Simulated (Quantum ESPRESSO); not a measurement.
# How the atoms sit in MnS₂

MnS₂ in the cubic space group Pa3̄, with a = 6.100 Å. Cell and atoms were relaxed with PBEsol+U in Quantum ESPRESSO.

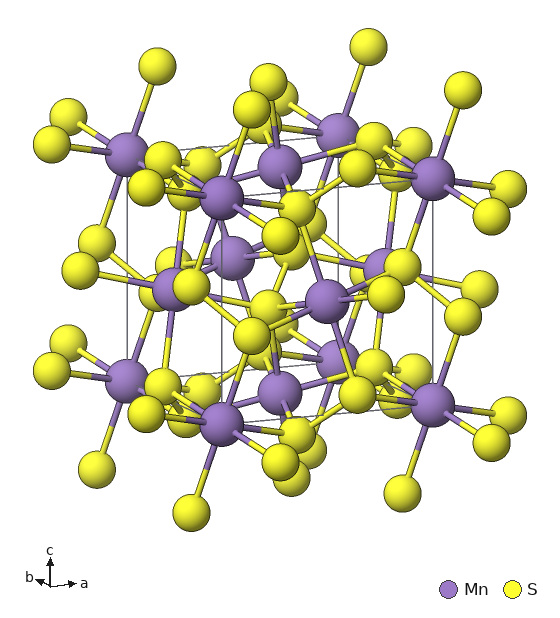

The frame is the conventional cell. Atoms beyond the cell are drawn where they complete the neighbours of those inside.

Around each Mn lie six S, at the corners of an octahedron, 2.59 Å away. The MnS₆ octahedra share corners with one another. Each S is bound to three Mn and one S. Taken together, the bonds run through the whole crystal in three dimensions.

The conventional cell holds 4 formula units in 227.0 Å³, which makes a density of 3.48 g/cm³.

The run (Quantum ESPRESSO's pw.x, cell relaxation, PBEsol+U, spin-polarised, MnS2, 12 atoms, k-mesh 4×4×4, cutoff 612.3 eV) took 15 min on 4 MPI ranks of Arm Neoverse V2, shared host.

[This study's Quantum ESPRESSO runs used version 7.5.]
